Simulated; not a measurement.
# Ti$_{12}$SbO$_{23}$ (charge −1): geometry relaxation (part 1 of 4)

- system: Ti$_{12}$SbO$_{23}$ (defect cell, 36 atoms in the cell, total charge −1)
- method: DFT, PBE, plane-wave PAW, default files, scalar-relativistic, no spin polarisation

The structure derives from an entry of the Crystallography Open Database. It belongs to a series of runs on one base structure; here: Sb on a O site, charge -1, ions relaxed.

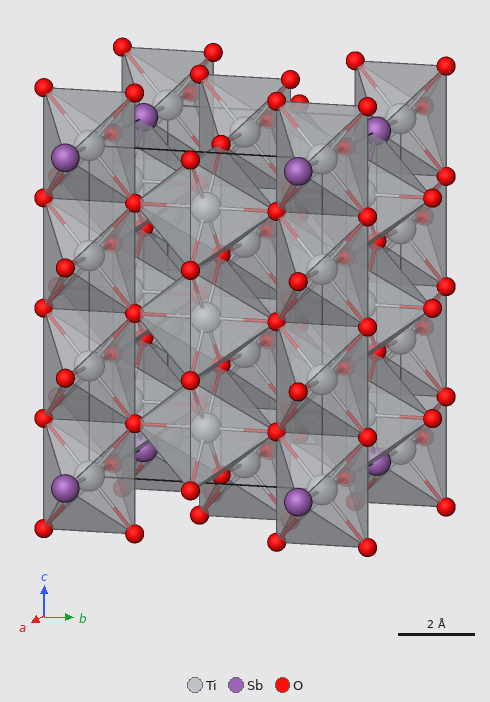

Figure 1. The structure as given in the input (polyhedral view of the cell of the calculation, seen slightly off an axis; polyhedra are completed across the faces of the cell).

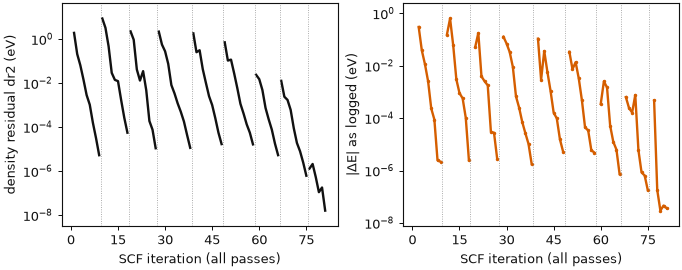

Figure 2. Convergence of the self-consistent field: density residual dr2 and size of the energy change against the SCF iteration. The dotted lines part the SCF passes of the relaxation: geometry steps, rejected trials and re-solves on a re-selected basis. The 9 passes take 6 to 11 iterations each, 81 in all.

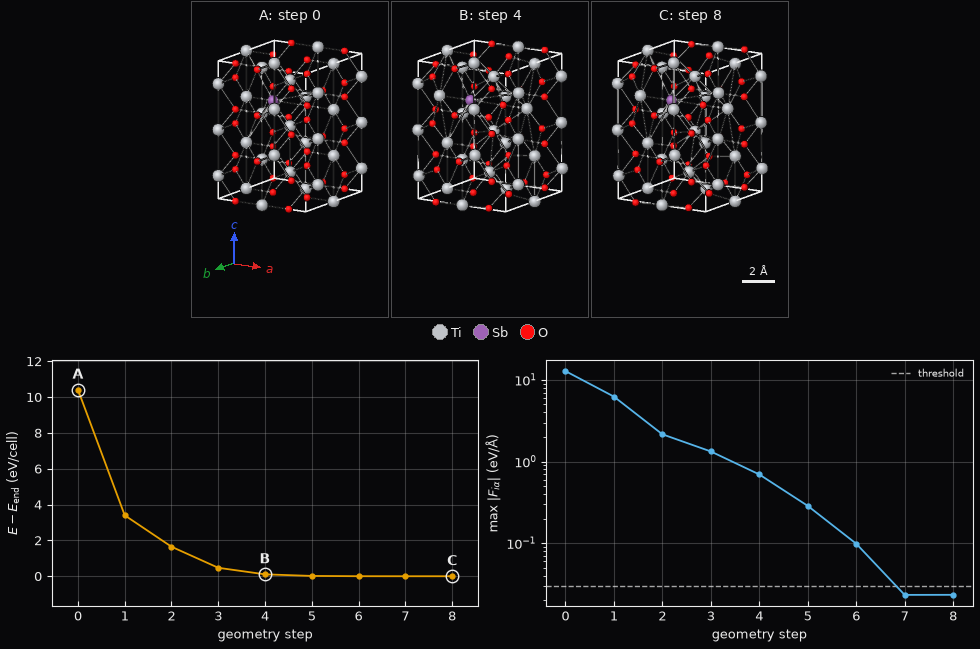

Figure 3. Frames of the relaxation (ball-and-stick view of the cell of the calculation (origin shifted), seen at an oblique angle) above the curves, on which the letters mark them (the first geometry is step 0 here and step 1 in the log).

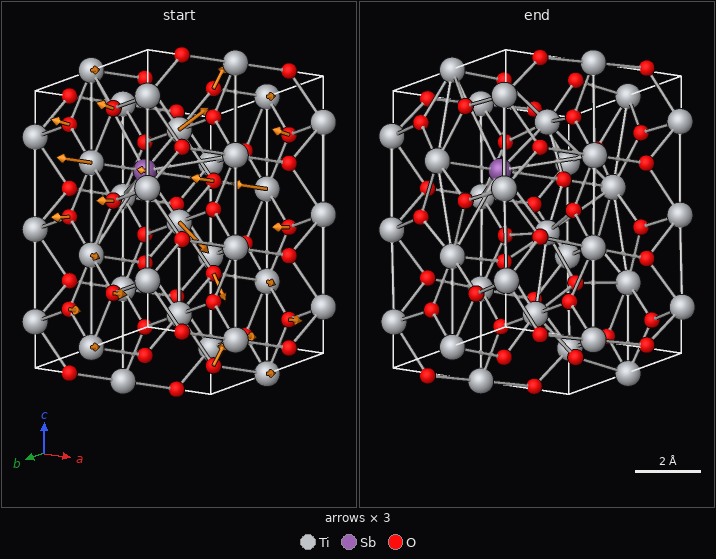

Figure 4. Before (left) and after (right) the relaxation, at one scale (ball-and-stick view of the cell of the calculation (origin shifted), seen at an oblique angle). The orange arrows give the displacements, magnified 3 times. After 8 geometry steps the energy has fallen by 10.415 eV per cell of the calculation. The largest force component goes from 13 to 0.023 eV/Å. The largest moves, 0.47 Å, are those of Ti7 and Ti9. Largest moves by element: Ti 0.47 Å, O 0.33 Å, Sb 0.11 Å. The cell doesn't change. Among the contacts that change: Ti1–Ti7 3.568 → 3.008 Å, Ti7–Sb13 1.947 → 2.485 Å, Ti1–Sb13 1.981 → 2.319 Å, Ti7–Ti8 2.957 → 2.701 Å. Among the angles that change: Ti7–O25–Ti9 98.8° → 142.5°, Ti1–O25–Ti7 130.6° → 108.7°, Ti7–O25–Sb13 49.4° → 71.3°. (Atoms are counted from 1 in the order of the input.)

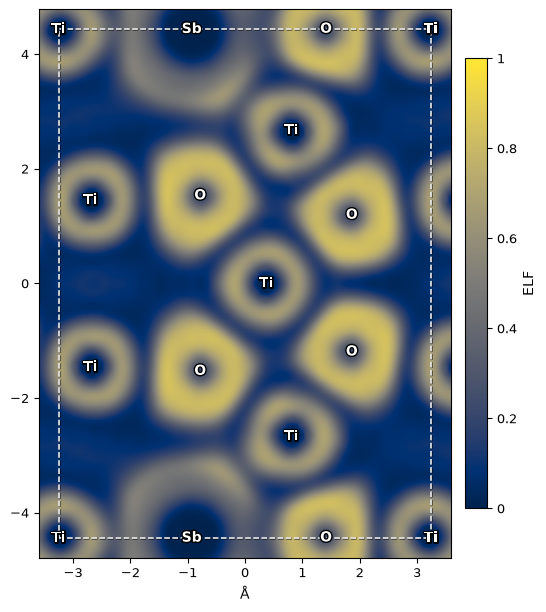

Figure 5. ELF on the (010) plane of the calculation cell. The plane passes through Ti, Sb and O nuclei. Ti–O (1.81 Å): the ELF is about 0.25 at the midpoint. Ti–Sb (2.32 Å): the ELF is about 0.45 at the midpoint. Sb–O (2.34 Å): the ELF is about 0.25 at the midpoint. Ti–Ti (2.70 Å): the ELF is about 0.15 at the midpoint. Ti–O (1.87 Å): the ELF is about 0.20 at the midpoint. The strong features right at Ti lie inside the PAW spheres (semicore, d or f shells) and say nothing about bonding. Core electrons are frozen (PAW), so the fields are smoothed inside the atomic spheres.

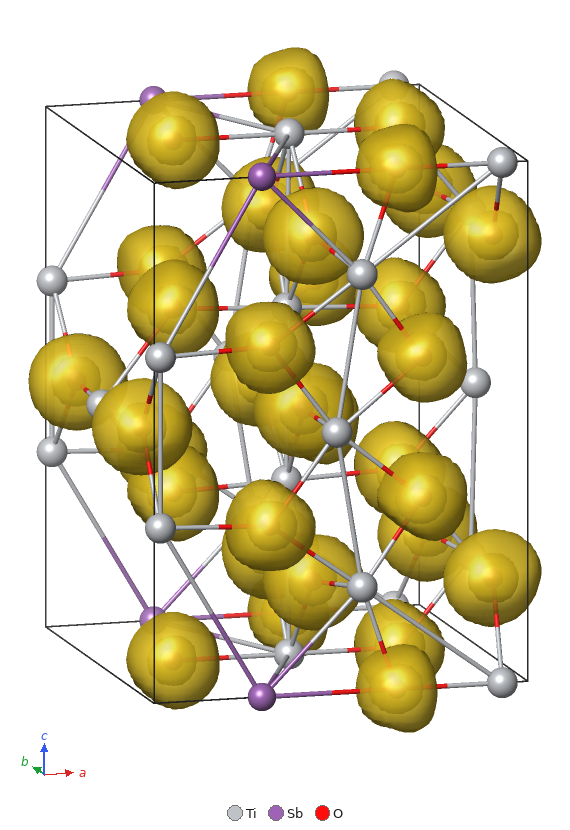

Figure 6. Isosurface of the ELF at 0.75 (yellow), seen slightly off an axis. Core shells and regions of very low density are left out. Sticks mark near contacts. The outline is the calculation cell. Profiles from the grid: Ti–O (1.81 Å): the ELF is about 0.25 at the midpoint. Ti–Sb (2.32 Å): the ELF is about 0.45 at the midpoint.

The input and output of the run follow.

### The input
```yaml
crystal:
  lattice:
    - [4.5922, 4.5922, 0.0]
    - [-4.5922, 4.5922, 0.0]
    - [0.0, 0.0, 8.8722]
  atoms:
    - { symbol: Ti, position: [0.0, 0.0, 0.0] }
    - { symbol: Ti, position: [0.0, 0.0, 0.3333333333] }
    - { symbol: Ti, position: [0.0, 0.0, 0.6666666667] }
    - { symbol: Ti, position: [0.5, 0.5, 0.0] }
    - { symbol: Ti, position: [0.5, 0.5, 0.3333333333] }
    - { symbol: Ti, position: [0.5, 0.5, 0.6666666667] }
    - { symbol: Ti, position: [0.5, 0.0, 0.1666666667] }
    - { symbol: Ti, position: [0.5, 0.0, 0.5] }
    - { symbol: Ti, position: [0.5, 0.0, 0.8333333333] }
    - { symbol: Ti, position: [0.0, 0.5, 0.1666666667] }
    - { symbol: Ti, position: [0.0, 0.5, 0.5] }
    - { symbol: Ti, position: [0.0, 0.5, 0.8333333333] }
    - { symbol: Sb, position: [0.30496, 0.0, 0.0] }
    - { symbol: O, position: [0.30496, 0.0, 0.3333333333] }
    - { symbol: O, position: [0.30496, 0.0, 0.6666666667] }
    - { symbol: O, position: [0.80496, 0.5, 0.0] }
    - { symbol: O, position: [0.80496, 0.5, 0.3333333333] }
    - { symbol: O, position: [0.80496, 0.5, 0.6666666667] }
    - { symbol: O, position: [0.5, 0.30496, 0.1666666667] }
    - { symbol: O, position: [0.5, 0.30496, 0.5] }
    - { symbol: O, position: [0.5, 0.30496, 0.8333333333] }
    - { symbol: O, position: [0.0, 0.80496, 0.1666666667] }
    - { symbol: O, position: [0.0, 0.80496, 0.5] }
    - { symbol: O, position: [0.0, 0.80496, 0.8333333333] }
    - { symbol: O, position: [0.69504, 0.0, 0.0] }
    - { symbol: O, position: [0.69504, 0.0, 0.3333333333] }
    - { symbol: O, position: [0.69504, 0.0, 0.6666666667] }
    - { symbol: O, position: [0.19504, 0.5, 0.0] }
    - { symbol: O, position: [0.19504, 0.5, 0.3333333333] }
    - { symbol: O, position: [0.19504, 0.5, 0.6666666667] }
    - { symbol: O, position: [0.5, 0.69504, 0.1666666667] }
    - { symbol: O, position: [0.5, 0.69504, 0.5] }
    - { symbol: O, position: [0.5, 0.69504, 0.8333333333] }
    - { symbol: O, position: [0.0, 0.19504, 0.1666666667] }
    - { symbol: O, position: [0.0, 0.19504, 0.5] }
    - { symbol: O, position: [0.0, 0.19504, 0.8333333333] }
total_charge: -1
kpoints:
  mp_grid: { grid: [3, 3, 2] }
scf:
  occupations: { method: fermi_dirac, width: 0.01 }
hamiltonian:
  xc: pbe
  pseudopotentials: { kind: paw }
output:
  forces: true
  stress: true
  populations: true
  efg:
    quadrupole_moments_barn: { Ti: 0.247, Sb: -0.543, O: -0.02558 }
    contact_densities: true
  write_density: true
  write_potential: true
  elf: true
  volumetric_format: npy
relax:
  f_tol: 0.03
  max_steps: 40
```

Launched with:
```bash
dft run input.yaml --threads 1 --pin off --max-ram 3072MiB --backend cpu --events-out ev --progress --plain --runs-dir out
```

### Log
```
Warning: output.stress: scf.convergence.dr2_threshold = 1e-7 eV (the SCF's general default) is looser than the 3.6e-9 eV advised for a printed stress (1e-10 eV for each atom of the cell: 36). What an SCF threshold leaves in a stress goes as its square root, and in the free energy as the threshold itself, and one threshold admits the most on a small cell: of the crystals measured, under no hybrid functional and no lock of the moments, on runs that ended without the residual-converged pass, on stresses that held no estimate of that error, the worst erred by over 100 MPa in a component at 1e-7 eV an atom and by under 5 at 1e-10. Every solve of this run answers to scf.convergence.dr2_threshold, and the tensor of one is reported: a single SCF on the reported geometry and on this run's grids (its basis.xc_grid and basis.ecutrho_ratio typed), with scf.convergence.dr2_threshold at 3.6e-9 eV or tighter, prints it and tightens no other solve. Else set scf.convergence.dr2_threshold to 3.6e-9 eV or tighter. The threshold is an SCF's pass mark: one that does not reach it within its budget of iterations ends unconverged, or closes short of it on a stop that the run arms, and scf.convergence.dr2_threshold's page says what that costs each kind of run
Sb: output.efg is read without spin–orbit coupling, which moves field gradients at and beside such atoms by some per cent and up to a factor of two; PAW files take it under magnetization.noncollinear and magnetization.spin_orbit
Engine: dft, aarch64-unknown-linux-gnu
Pseudopotentials: kind: paw
Pseudopotential: Ti, paw, valence charge 12, recommended cutoff 420 eV (normal), Ti.paw
Pseudopotential: Sb, paw, valence charge 15, recommended cutoff 420 eV (normal), Sb.paw
Pseudopotential: O, paw, valence charge 6, recommended cutoff 420 eV (normal), O.paw
Functional definition: PBE
  parameter kappa = 0.804
  parameter beta = 0.06672455060314922
  exchange = pbe_x(kappa = kappa, mu = beta*pi^2/3)
  correlation = pbe_c(beta = beta)
Crystal: 36 atoms, lattice volume = 374.199 Å³
Basis set: ecut = 420 eV, 7337 PW (Γ), exchange–correlation on 90×90×120 points (8 copies of the dense FFT grid, shifted against one another)
Bands: 185, of which v1, the nominal top of the filled ones, is band 149 counted from 1 (148 counted from 0)
Symmetry: 4 space group operations
Space group: Pmm2 (ITA 25), of the structure as read, at distance tolerance 7.2e-5 Å
k-points: 8 of 18 (time reversal used)
Non-local potential: Ti, projectors of the file, l = 0: 3, l = 1: 2, l = 2: 3, l = 3: 1
Non-local potential: Sb, projectors of the file, l = 0: 2, l = 1: 2, l = 2: 2, l = 3: 2
Non-local potential: O, projectors of the file, l = 0: 2, l = 1: 2, l = 2: 1
PAW form: soft (Blöchl's): semilocal exchange-correlation on the pseudo side does not see the compensation charge
PAW one-centre angular grid: Ti, 590 points (default); XC on 64 Gauss nodes
PAW one-centre angular grid: Sb, 590 points (default); XC on 64 Gauss nodes
PAW one-centre angular grid: O, 110 points (default); XC on 64 Gauss nodes
Initial density: superposition of atomic densities (neutral atoms scaled as one to the charged cell's electrons: chi_scale 0, normalization atom), corrected by the library's trained network
Initial wavefunctions: pseudopotential atomic-orbital guess
Functional: x = pbe(κ = 0.804, μ = 0.2195149727645171), c = pbe(β = 0.06672455060314922)
SCF iter   1: F=—  HF=-49549.195389 eV  |F-HF|=—  |Δ(HF+E_count)|=         —  Δρ=1.47e-2  dr2=1.92e0  ethr=1.77e-3  ⟨swp⟩=6.0  Hψ=5456  notcnv=0  defer=106
preconditioner: auto → Resta (q_TF=auto, 2.627 Å⁻¹)  ε∞=8.8  [insulator: Δε(μ)=0.944 eV  Ē_g=9.514 eV  σ=0.010 eV  W_gap=1.00  n_scr=122 (ndim 8)  ℏωp=26.6 eV  f_vac=0.018  D(μ)=0.00/eV (n_scr^D=0)  ε∞_Penn≈8.8]
SCF iter   2: F=—  HF=-49548.890417 eV  |F-HF|=—  |Δ(HF+E_count)|=   3.05e-1  Δρ=6.07e-3  dr2=2.10e-1  ethr=6.45e-4  ⟨swp⟩=2.0  Hψ=1780  notcnv=0  defer=228
SCF iter   3: F=—  HF=-49548.851602 eV  |F-HF|=—  |Δ(HF+E_count)|=   3.88e-2  Δρ=3.15e-3  dr2=6.45e-2  ethr=7.06e-5  ⟨swp⟩=2.8  Hψ=1912  notcnv=0  defer=228
SCF iter   4: F=—  HF=-49548.840107 eV  |F-HF|=—  |Δ(HF+E_count)|=   1.15e-2  Δρ=1.60e-3  dr2=1.45e-2  ethr=2.16e-5  ⟨swp⟩=3.4  Hψ=2300  notcnv=0  defer=228
SCF iter   5: F=—  HF=-49548.837533 eV  |F-HF|=—  |Δ(HF+E_count)|=   2.57e-3  Δρ=7.61e-4  dr2=2.88e-3  ethr=4.85e-6  ⟨swp⟩=2.2  Hψ=2039  notcnv=0  defer=224
SCF iter   6: F=—  HF=-49548.837297 eV  |F-HF|=—  |Δ(HF+E_count)|=   2.36e-4  Δρ=4.43e-4  dr2=1.05e-3  ethr=9.67e-7  ⟨swp⟩=2.0  Hψ=2224  notcnv=0  defer=224
SCF iter   7: F=—  HF=-49548.837209 eV  |F-HF|=—  |Δ(HF+E_count)|=   8.86e-5  Δρ=1.69e-4  dr2=1.58e-4  ethr=3.51e-7  ⟨swp⟩=2.0  Hψ=2192  notcnv=0  defer=224
SCF iter   8: F=—  HF=-49548.837211 eV  |F-HF|=—  |Δ(HF+E_count)|=   2.47e-6  Δρ=8.01e-5  dr2=3.16e-5  ethr=5.30e-8  ⟨swp⟩=2.0  Hψ=1840  notcnv=0  defer=224
SCF iter   9: F=-49548.837212 eV  HF=-49548.837213 eV  |F-HF|=1.04e-6  |Δ(HF+E_count)|=   2.17e-6  Δρ=3.91e-5  dr2=5.32e-6  ethr=7.55e-9  ⟨swp⟩=9.5  Hψ=11246  notcnv=0
SCF 1 converged in 9 iterations: F = -49548.837212 eV  dr2 = 5.32e-6
  greatest PAW one-centre occupation: 1.003 electrons in one spin orbital (limit 2), on the Sb atom at site 12 (counted from 0), in its partial waves of l = 2
relax step   1: F+E_penalty+E_count = -49548.83721213 eV  Δ(F+E_penalty+E_count) = +0.000e0 eV  max|allowed force component| = 1.282e1 eV/Å  Δτ_max = 0.0000 Å  (9 SCF iters, dr2 threshold 2.25e-5 eV, accepted)
Initial density: handed on by an earlier stage of this run
Initial wavefunctions: those handed on with the density
iter 1 solved again at ethr=2.90e-3 eV; its pass at ethr=3.10e-3 eV (dr2=8.65e0 eV) is discarded
SCF iter   1: F=—  HF=-49556.712324 eV  |F-HF|=—  |Δ(HF+E_count)|=         —  Δρ=2.67e-2  dr2=8.66e0  ethr=2.90e-3  ⟨swp⟩=1.0  Hψ=5383  notcnv=0  defer=10
preconditioner: auto → LDOS  [metal: Δε(μ)=0.007 eV  Ē_g=9.591 eV  σ=0.010 eV  W_gap=0.16  n_scr=122 (ndim 8)  ℏωp=26.6 eV  f_vac=0.012  D(μ)=19.17/eV (n_scr^D=180)  β→1.0]
SCF iter   2: F=—  HF=-49556.556175 eV  |F-HF|=—  |Δ(HF+E_count)|=   1.56e-1  Δρ=2.24e-2  dr2=3.27e0  ethr=2.90e-3  ⟨swp⟩=3.0  Hψ=3592  notcnv=0  defer=155
preconditioner: auto → Resta (q_TF=auto, 2.627 Å⁻¹)  ε∞=8.6  [insulator: Δε(μ)=0.287 eV  Ē_g=9.628 eV  σ=0.010 eV  W_gap=1.00  n_scr=122 (ndim 8)  ℏωp=26.6 eV  f_vac=0.015  D(μ)=0.00/eV (n_scr^D=0)  ε∞_Penn≈8.6  β→0.5]
SCF iter   3: F=—  HF=-49555.915180 eV  |F-HF|=—  |Δ(HF+E_count)|=   6.41e-1  Δρ=8.75e-3  dr2=4.74e-1  ethr=1.10e-3  ⟨swp⟩=2.4  Hψ=2336  notcnv=0  defer=223
SCF iter   4: F=—  HF=-49555.854986 eV  |F-HF|=—  |Δ(HF+E_count)|=   6.02e-2  Δρ=3.22e-3  dr2=2.93e-2  ethr=1.59e-4  ⟨swp⟩=2.8  Hψ=1766  notcnv=0  defer=223
SCF iter   5: F=—  HF=-49555.851948 eV  |F-HF|=—  |Δ(HF+E_count)|=   3.04e-3  Δρ=1.71e-3  dr2=1.41e-2  ethr=9.83e-6  ⟨swp⟩=2.2  Hψ=2632  notcnv=0  defer=223
SCF iter   6: F=—  HF=-49555.851037 eV  |F-HF|=—  |Δ(HF+E_count)|=   9.10e-4  Δρ=1.10e-3  dr2=1.23e-2  ethr=4.73e-6  ⟨swp⟩=2.2  Hψ=2136  notcnv=0  defer=223
SCF iter   7: F=—  HF=-49555.850463 eV  |F-HF|=—  |Δ(HF+E_count)|=   5.74e-4  Δρ=5.36e-4  dr2=1.71e-3  ethr=4.11e-6  ⟨swp⟩=2.1  Hψ=1487  notcnv=0  defer=223
SCF iter   8: F=—  HF=-49555.850359 eV  |F-HF|=—  |Δ(HF+E_count)|=   1.04e-4  Δρ=2.17e-4  dr2=2.67e-4  ethr=5.74e-7  ⟨swp⟩=2.5  Hψ=1683  notcnv=0  defer=214
SCF iter   9: F=-49555.850322 eV  HF=-49555.850356 eV  |F-HF|=3.41e-5  |Δ(HF+E_count)|=   2.49e-6  Δρ=9.96e-5  dr2=5.60e-5  ethr=3.36e-8  ⟨swp⟩=8.8  Hψ=10588  notcnv=0
SCF 2 converged in 9 iterations: F = -49555.850322 eV  dr2 = 5.60e-5
[... from here on the iterations of each SCF are left out, up to the last one ...]
```

Run time: the run behind this (36 atoms in its input) took 16 min (wall time) on one thread of Arm Neoverse V1, with a peak memory of 1.1 GiB. The host was shared with other jobs. The program was a development build.
